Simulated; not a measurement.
## TlCl (Fm-3m): a volume series of phonon spectra

Wanted: mode Grüneisen parameters of TlCl and a free-energy fit over volumes. The starting cell is a computed one from a database.

Program: an electronic-structure code. Level of theory: DFT LDA, scalar-relativistic, plane waves, PAW. Results are calculated unless marked as measured.

### 1. The structure

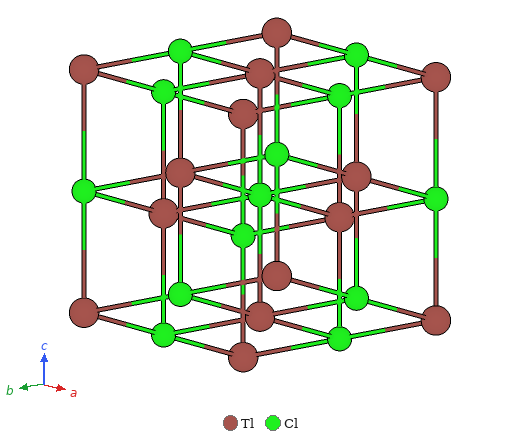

The cell as given, from a free direction (thallium brown, chlorine green). This picture shows the conventional cell, with its axes. Some periodic images of atoms are drawn too.

Structure file:

```cif
data_structure
_symmetry_space_group_name_H-M 'P 1'
_symmetry_Int_Tables_number 1
_cell_length_a 4.5531
_cell_length_b 4.5531
_cell_length_c 4.5531
_cell_angle_alpha 60.000
_cell_angle_beta 60.000
_cell_angle_gamma 60.000
_cell_volume 66.74
loop_
_atom_site_label
_atom_site_type_symbol
_atom_site_fract_x
_atom_site_fract_y
_atom_site_fract_z
_atom_site_occupancy
Tl1 Tl 0.00000 0.00000 0.00000 1
Cl2 Cl 0.50000 0.50000 0.50000 1
```

### 2. Probe on a coarse mesh

A cheap single point shows whether the cell is a metal or an insulator and how far it is from rest; that sets the k-mesh and the occupations of what follows.

Contents of input.yaml:

```yaml
crystal:
  lattice:
    - [0.0, 3.2195507644, 3.2195507644]
    - [3.2195507644, 0.0, 3.2195507644]
    - [3.2195507644, 3.2195507644, 0.0]
  atoms:
    - { symbol: Tl, position: [0.0, 0.0, 0.0] }
    - { symbol: Cl, position: [0.5, 0.5, 0.5] }
kpoints:
  mp_grid: { grid: [6, 6, 6] }
hamiltonian:
  xc: lda
scf:
  occupations: { method: gaussian, width: 0.1 }
output:
  forces: true
  stress: true
  eigenvalues: true
```

Launch:

```console
$ dft run input.yaml --threads 2 --pin off --max-ram 5120MiB --backend cpu --events-out ev --progress --plain --runs-dir out
```

Numbers of over 12 decimals in the logs are rounded to 6 here.

Output:

```text
Engine: dft, aarch64-unknown-linux-gnu
Pseudopotentials: kind: paw
Pseudopotential: Tl, paw, valence charge 13, recommended cutoff 420 eV (normal), Tl.paw
Pseudopotential: Cl, paw, valence charge 7, recommended cutoff 420 eV (normal), Cl.paw
Functional definition: SPW92
  exchange = slater_x
  correlation = pw_c
Crystal: 2 atoms, lattice volume = 66.745 Å³
Basis set: ecut = 420 eV, 1291 PW (Γ)
Bands: 14, of which v1, the nominal top of the filled ones, is band 10 counted from 1 (9 counted from 0)
Symmetry: 48 space group operations
Space group: Fm-3m (ITA 225), of the structure as read, at distance tolerance 4.1e-5 Å
k-points: 16 of 216
Non-local potential: Tl, projectors of the file, l = 0: 2, l = 1: 2, l = 2: 2, l = 3: 1
Non-local potential: Cl, projectors of the file, l = 0: 2, l = 1: 2, l = 2: 2
PAW form: soft (Blöchl's): semilocal exchange-correlation on the pseudo side does not see the compensation charge
PAW frozen core: Tl, regenerated for the run's functional, and the local potential with it (the file was generated under x = pbe(κ = 0.804, μ = 0.219515), c = pbe(β = 0.066725))
PAW frozen core: Cl, regenerated for the run's functional, and the local potential with it (the file was generated under x = pbe(κ = 0.804, μ = 0.219515), c = pbe(β = 0.066725))
PAW one-centre angular grid: Tl, 590 points (default); XC on 64 Gauss nodes
PAW one-centre angular grid: Cl, 110 points (default); XC on 64 Gauss nodes
Initial density: superposition of atomic densities (neutral atoms: chi_scale 0, normalization atom), corrected by the library's trained network
Initial wavefunctions: pseudopotential atomic-orbital guess
Functional: x = slater, c = lda
SCF iter   1: F=—  HF=-12192.354583 eV  |F-HF|=—  |Δ(HF+E_count)|=         —  Δρ=6.12e-3  dr2=3.86e-2  ethr=1.77e-3  ⟨swp⟩=5.3  Hψ=1180  notcnv=0
preconditioner: auto → none  [insulator: Δε(μ)=2.040 eV  Ē_g=12.731 eV  σ=0.100 eV  W_gap=1.00  n_scr=14 (ndim 8)  ℏωp=20.3 eV  f_vac=0.074  D(μ)=0.00/eV (n_scr^D=0)  ε∞_Penn≈3.5]
SCF iter   2: F=—  HF=-12192.341477 eV  |F-HF|=—  |Δ(HF+E_count)|=   1.31e-2  Δρ=2.81e-3  dr2=4.30e-3  ethr=1.93e-4  ⟨swp⟩=2.2  Hψ=435  notcnv=0
SCF iter   3: F=—  HF=-12192.340162 eV  |F-HF|=—  |Δ(HF+E_count)|=   1.31e-3  Δρ=9.98e-4  dr2=4.85e-4  ethr=2.15e-5  ⟨swp⟩=2.0  Hψ=384  notcnv=0
SCF iter   4: F=—  HF=-12192.340008 eV  |F-HF|=—  |Δ(HF+E_count)|=   1.54e-4  Δρ=3.11e-4  dr2=4.19e-5  ethr=2.43e-6  ⟨swp⟩=1.0  Hψ=224  notcnv=0
SCF iter   5: F=—  HF=-12192.339998 eV  |F-HF|=—  |Δ(HF+E_count)|=   9.40e-6  Δρ=3.85e-5  dr2=5.72e-7  ethr=2.10e-7  ⟨swp⟩=2.1  Hψ=382  notcnv=0
SCF iter   6: F=-12192.339998 eV  HF=-12192.339998 eV  |F-HF|=6.64e-10  |Δ(HF+E_count)|=   8.86e-8  Δρ=2.76e-6  dr2=4.94e-9  ethr=5.00e-10  ⟨swp⟩=5.1  Hψ=1050  notcnv=0
SCF 1 converged in 6 iterations: F = -12192.339998 eV  dr2 = 4.94e-9
  greatest PAW one-centre occupation: 0.967 electrons in one spin orbital (limit 2), on the Tl atom at site 0 (counted from 0), in its partial waves of l = 2
SCF converged after 6 iterations
Free energy (F): -12192.339998 eV
Harris-Foulkes:  -12192.339998 eV  (|F-HF|=6.64e-10)
Internal energy: -12192.339998 eV  (E = F + TS)
E sigma→0 (E₀):  -12192.339998 eV
Fermi energy:    4.444222 eV
--- Per-component energies (eV) ---
  E_band       = -76.263451
  E_kinetic    = 490.717001
  E_local      = -1355.481114  (includes V_loc(G=0)·N_el)
  E_nonlocal   = 352.309474
  E_hartree    = 484.371925
  E_xc         = -333.998094
  E_vxc        = -263.165325  (∫ρ·V_xc dr)
  E_paw        = -10490.964072  (= ΣΔE_a)
  E_vpaw       = -269.389483  (= ΣTr[D̂ρ^β])
  E_aug_tail   = 0.000132  (compensation charges beyond the density's cutoff)
  E_ewald      = -1339.344180
  E_core_change = 0.048931  (= ΣΔE_core)
  E_smearing   = -0.000000  (= −TS)
  E_closure    = -0.000000  (closes the sum)
  Σ components = -12192.339998   (vs F -12192.339998, Δ=0.00e0)
--- Forces (eV/Å), atoms counted from 1 ---
  atom   1  Tl    -0.00000000    -0.00000000     0.00000000
  atom   2  Cl     0.00000000    -0.00000000     0.00000000
  max |Σ_I F_I| component: 7.03e-30 eV/Å
--- Stress (GPa, compression-positive) ---
       -2.530258       0.000000       0.000000
        0.000000      -2.530258       0.000000
       -0.000000       0.000000      -2.530258
  P = ⅓ Tr σ = -2.5303 GPa (-25.303 kbar)
--- Band table (eV; the first three rows and the last of 16) ---
  k-point 0: bands = [... 6 lower, -0.7950, 1.5566, 1.5566, 1.5566, 10.1158, 10.1159, 10.1159, 12.0619]
  k-point 1: bands = [... 6 lower, -1.1056, 1.5967, 1.5967, 1.9992, 8.3630, 9.3375, 9.3375, 11.7578]
  k-point 2: bands = [... 6 lower, -1.5635, 1.6830, 1.6830, 2.8338, 6.4223, 8.3398, 8.3398, 11.9297]
  k-point 15: bands = [... 6 lower, -0.7785, 0.4714, 0.8746, 2.1120, 8.0201, 8.1674, 8.4208, 11.5912]
```

The job ended after 1.1 s (2 threads of Arm Neoverse V2, shared host; peak memory 0.28 GiB; 1.6 s of CPU time).

This step gave:

| Quantity | Value |
| --- | --- |
| pressure | -2.530 GPa |
| gap on the k-mesh | 2.168 eV |
| volume per atom | 33.37 Å³ |

The start is under -2.5 GPa at this level and looks like an insulator or semiconductor on this mesh.

### 3. Relaxation

Phonons are second derivatives about a minimum, so cell and atoms are relaxed first, inside the symmetry of the start.

input.yaml, the sections that differ from step 2:

```yaml
kpoints:
  mp_grid: { grid: [8, 8, 8] }
scf:
  occupations: { method: gaussian, width: 0.02 }
output:
  forces: true
  stress: true
  eigenvalues: true
  write_density: true
  write_potential: true
  elf: true
  volumetric_format: npy
relax:
  adjacent_minimum: "off"
  f_tol: 0.005
  max_steps: 80
  cell: { stress_tol: 0.05 }
# crystal, hamiltonian: as in step 2
```

Output:

```text
[...]
Crystal: 2 atoms, lattice volume = 66.745 Å³
Basis set: ecut = 420 eV, 1291 PW (Γ)
Bands: 14, of which v1, the nominal top of the filled ones, is band 10 counted from 1 (9 counted from 0)
Symmetry: 48 space group operations
[...]
k-points: 29 of 512
[...]
SCF iter   1: F=—  HF=-12192.354439 eV  |F-HF|=—  |Δ(HF+E_count)|=         —  Δρ=6.07e-3  dr2=3.77e-2  ethr=1.77e-3  ⟨swp⟩=6.0  Hψ=2194  notcnv=0
[...]
SCF iter   6: F=-12192.340112 eV  HF=-12192.340112 eV  |F-HF|=2.81e-9  |Δ(HF+E_count)|=   1.51e-7  Δρ=3.34e-6  dr2=8.76e-9  ethr=5.00e-10  ⟨swp⟩=8.5  Hψ=2749  notcnv=0
SCF 1 converged in 6 iterations: F = -12192.340112 eV  dr2 = 8.76e-9
[...]
relax step   1: F+E_penalty+E_count = -12192.34011244 eV  Δ(F+E_penalty+E_count) = +0.000e0 eV  max|allowed force component| = 6.623e-30 eV/Å  Δτ_max = 0.0000 Å  P = -2.533 GPa  Ω = 66.745 Å³  (6 SCF iters, dr2 threshold 1.00e-7 eV, accepted)
Crystal: 2 atoms, lattice volume = 61.834 Å³
Basis set: ecut = 420 eV, 1243 PW (Γ)
[...]
iter 1 solved again at ethr=6.40e-5 eV; its pass at ethr=3.10e-3 eV (dr2=1.28e-2 eV) is discarded
[...]
SCF iter   6: F=-12192.397096 eV  HF=-12192.397096 eV  |F-HF|=2.36e-11  |Δ(HF+E_count)|=   7.90e-8  Δρ=1.02e-6  dr2=6.71e-10  ethr=6.77e-10  ⟨swp⟩=6.0  Hψ=2234  notcnv=0
SCF 2 converged in 6 iterations: F = -12192.397096 eV  dr2 = 6.71e-10
relax step   2: F+E_penalty+E_count = -12192.39709563 eV  Δ(F+E_penalty+E_count) = -5.698e-2 eV  max|allowed force component| = 3.410e-30 eV/Å  Δτ_max = 0.0000 Å  P = -1.028 GPa  Ω = 61.834 Å³  energy of the carried Pulay correction = +4.693e-4 eV  (6 SCF iters, dr2 threshold 2.00e-7 eV, accepted)
Crystal: 2 atoms, lattice volume = 58.878 Å³
Basis set: ecut = 420 eV, 1139 PW (Γ)
[...]
SCF iter   5: F=-12192.404580 eV  HF=-12192.404580 eV  |F-HF|=2.95e-8  |Δ(HF+E_count)|=   3.50e-7  Δρ=1.27e-5  dr2=5.78e-8  ethr=1.00e-9  ⟨swp⟩=9.2  Hψ=2968  notcnv=0
SCF 3 converged in 5 iterations: F = -12192.404580 eV  dr2 = 5.78e-8
relax step   3: F+E_penalty+E_count = -12192.40458019 eV  Δ(F+E_penalty+E_count) = -7.485e-3 eV  max|allowed force component| = 2.380e-29 eV/Å  Δτ_max = 0.0000 Å  P = +0.316 GPa  Ω = 58.878 Å³  energy of the carried Pulay correction = +7.697e-4 eV  (5 SCF iters, dr2 threshold 2.00e-7 eV, accepted)
[...]
relax step   4: F+E_penalty+E_count = -12192.40512095 eV  Δ(F+E_penalty+E_count) = -5.408e-4 eV  max|allowed force component| = 3.713e-30 eV/Å  Δτ_max = 0.0000 Å  P = +0.003 GPa  Ω = 59.492 Å³  energy of the carried Pulay correction = +7.062e-4 eV  (4 SCF iters, dr2 threshold 2.00e-7 eV, accepted)
[...]
SCF iter   6: F=-12192.404503 eV  HF=-12192.404503 eV  |F-HF|=0.00e0  |Δ(HF+E_count)|=  3.09e-11  Δρ=8.84e-8  dr2=1.15e-12  ethr=1.00e-12  ⟨swp⟩=5.1  Hψ=1547  notcnv=0
SCF 5 converged in 6 iterations: F = -12192.404503 eV  dr2 = 1.15e-12
relax step   5: F+E_penalty+E_count = -12192.40450321 eV  Δ(F+E_penalty+E_count) = +6.177e-4 eV  max|allowed force component| = 5.177e-30 eV/Å  Δτ_max = 0.0000 Å  P = -0.002 GPa  Ω = 59.492 Å³  stress off target by 2.29e-3 GPa  SCF on the basis re-selected at this cell (its energy is not comparable with the rows above)  (6 SCF iters)
basis re-selected at this cell: Δ(F+E_penalty+E_count) = +6.177e-4 eV, ΔP = -0.005 GPa vs the last step (what re-selecting the basis moved, of the pressure what is left beyond the Pulay correction that the steps carried, after the strain that the cell walked since its last selection, with what the two solves' SCF thresholds leave and, on support functions, any second-order correction that the steps lacked; it is no measure of the basis error at this ecutwfc). The dense FFT grid was sized anew with the basis: this SCF ran on 30×30×30 points, the steps before it on 32×32×32, so part of this shift can come from that change (see relax.cell in the input reference). [rest of the remark cut]
SCF converged after 6 iterations
Free energy (F): -12192.404503 eV
[...]
Internal energy: -12192.404503 eV  (E = F + TS)
E sigma→0 (E₀):  -12192.404503 eV
Fermi energy:    5.783610 eV
[...]
--- Stress (GPa, compression-positive) ---
       -0.002287      -0.000000      -0.000000
       -0.000000      -0.002287       0.000000
       -0.000000       0.000000      -0.002287
  P = ⅓ Tr σ = -0.0023 GPa (-0.023 kbar)
--- Band table (eV; the first three rows and the last of 29) ---
  k-point 0: bands = [... 6 lower, 0.4608, 2.4622, 2.4622, 2.4622, 11.9017, 11.9017, 11.9017, 13.3331]
  k-point 1: bands = [... 6 lower, 0.1372, 2.4970, 2.4970, 2.8673, 10.5068, 11.2364, 11.2364, 13.2145]
  k-point 2: bands = [... 6 lower, -0.4081, 2.5850, 2.5850, 3.6576, 8.7069, 10.2292, 10.2292, 13.1639]
  k-point 28: bands = [... 6 lower, 0.1174, 1.3963, 1.3963, 3.7256, 8.9452, 9.6891, 9.6891, 14.4535]
--- Relaxed structure (4 steps of the walk, 4 accepted, 1 SCFs on fresh bases) ---
  F+E_penalty+E_count = -12192.40450321 eV   max|allowed force component| = 5.177e-30 eV/Å   (the final SCF, on the basis selected at the relaxed cell)
  cell:  # Å, volume = 59.4916 Å³
    - [0, 3.098432, 3.098432]
    - [3.098432, 0, 3.098432]
    - [3.098432, 3.098432, 0]
  atoms:
    - { symbol: Tl, position: [0, 0, 0] }
    - { symbol: Cl, position: [0.5, 0.5, 0.5] }
```

Wall time 4.5 s (2 threads); peak memory 0.33 GiB.

Step by step:

```tsv
step	energy less that of the first step (eV)	largest force component (eV/Å)	pressure (GPa)	volume (Å³)
1	0.0000	0.0000	-2.53	66.74
2	-0.0570	0.0000	-1.03	61.83
3	-0.0645	0.0000	0.32	58.88
4	-0.0650	0.0000	0.00	59.49
5*	-0.0644	0.0000	0.00	59.49
```

Relaxation steps marked * repeat the geometry before them on a plane-wave basis chosen anew for their cell, so energy and pressure can jump there.

The run keeps the 48 symmetry operations that it works with, so distortions that break them were not tested.

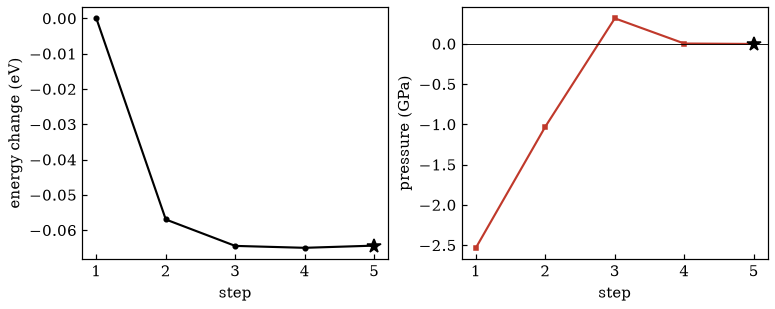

Energy and pressure along the relaxation. Stars mark steps on a basis chosen anew.

```tsv
conventional cell, symmetrised	before	after	change
a (Å)	6.439	6.197	-3.8 %
b (Å)	6.439	6.197	-3.8 %
c (Å)	6.439	6.197	-3.8 %
volume (Å³/atom)	33.37	29.75	-10.9 %
```

The relaxed structure:

```cif
data_structure
_symmetry_space_group_name_H-M 'P 1'
_symmetry_Int_Tables_number 1
_cell_length_a 4.3818
_cell_length_b 4.3818
_cell_length_c 4.3818
_cell_angle_alpha 60.000
_cell_angle_beta 60.000
_cell_angle_gamma 60.000
_cell_volume 59.49
loop_
_atom_site_label
_atom_site_type_symbol
_atom_site_fract_x
_atom_site_fract_y
_atom_site_fract_z
_atom_site_occupancy
Tl1 Tl 0.00000 0.00000 0.00000 1
Cl2 Cl 0.50000 0.50000 0.50000 1
```

Numbers from this step:

```
pressure          : -0.002287 GPa
gap on the k-mesh : 1.725 eV
volume per atom   : 29.75 Å³
```

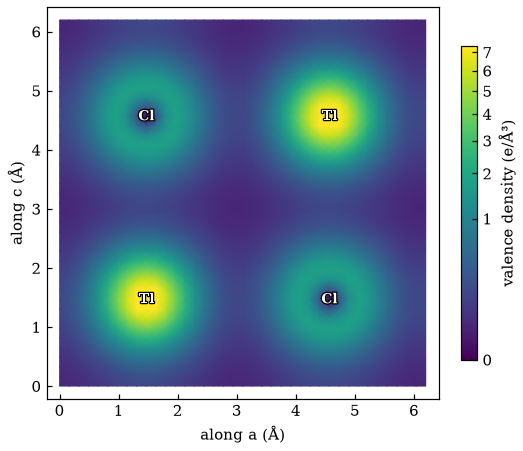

Valence density in the ac plane of the conventional cell at fractional y = 0.000, with atoms of Tl and Cl within 0.2 Å of it. It is the smooth field of the valence electrons, not physical close to the nuclei. The map starts off the cell's origin, so that atoms lie inside it. The colour scale is stretched toward low values.

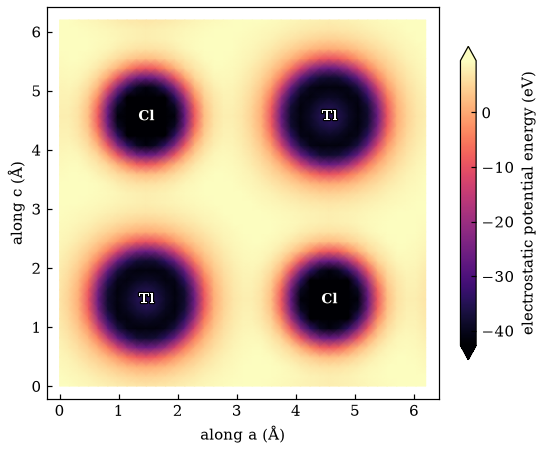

Electrostatic potential energy in the ac plane of the conventional cell at fractional y = 0.000, with atoms of Tl and Cl within 0.2 Å of it. With pseudopotentials it is smooth inside the atoms' cores, unlike the true potential. The map starts off the cell's origin, so that atoms lie inside it.

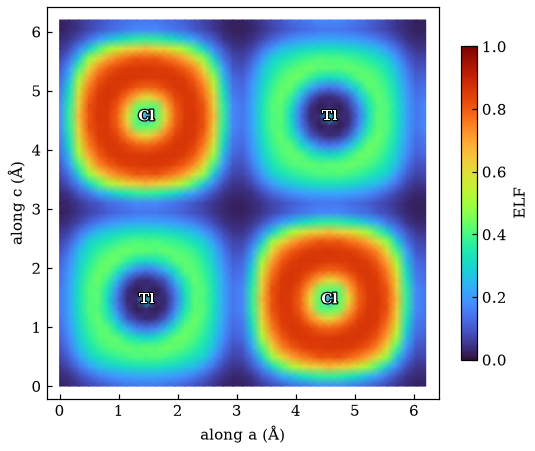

ELF in the ac plane of the conventional cell at fractional y = 0.000, with atoms of Tl and Cl within 0.2 Å of it. It is the smooth field of the valence electrons, not physical close to the nuclei. The map starts off the cell's origin, so that atoms lie inside it.

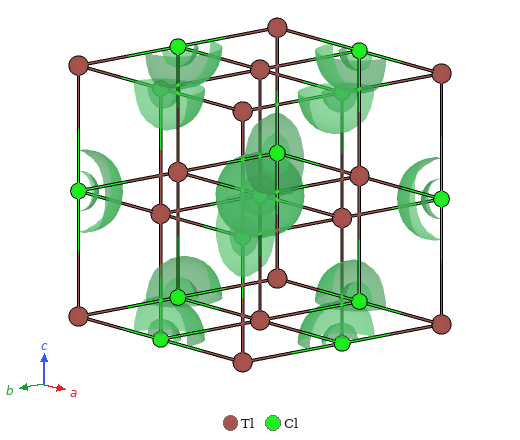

Surface of ELF = 0.79.

The relaxation ends with a pressure of 0.00 GPa.

(Part 1 of 4 ends here.)

[Logs are printed without paths, hosts, clocks, repeated set-up lines and the standing remarks that a program may print on its own settings, such as how far it seeks lower states.]

[Hosts, paths, dates, database ids (printed as entryN), source tags and the programs' standing remarks are cut or masked in the printed files.]

[A step with changed settings may run another functional than the one named; its input shows which.]

[Of the runs on displaced cells, only some may be shown.]
